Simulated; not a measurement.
# Atoms in Ca₃BiN

Ca₃BiN, cubic, space group Pm3̄m (No. 221), with a = 4.845 Å. Cell and atoms were relaxed with PBEsol.

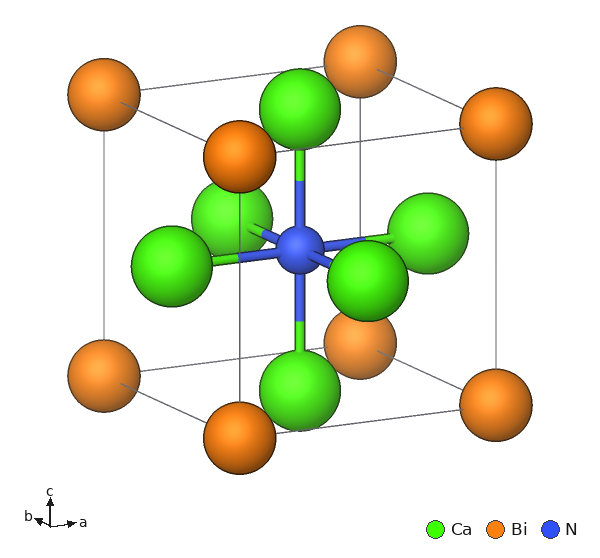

The picture shows more atoms than one cell owns: a corner is shared by eight cells, an edge by four and a face by two. That gives:

| element | place | drawn | share of each | atoms |
| --- | --- | --- | --- | --- |
| Ca | on a face | 6 | 1/2 | 3 |
| Bi | at a corner | 8 | 1/8 | 1 |
| N | inside | 1 | 1 | 1 |

So the cell holds 3 Ca, 1 Bi and 1 N, which is one formula unit of Ca₃BiN.

Its volume is 113.75 Å³ and the atoms in it weigh 343.22 u, so the density is 343.22 × 1.6605 / 113.75 = 5.01 g/cm³.

Cost of the run (cell relaxation, PBEsol, Ca3BiN, 5 atoms, k-mesh 8×8×8, cutoff 420 eV): 6.6 s of wall time on 4 threads of Arm Neoverse V2, shared host.
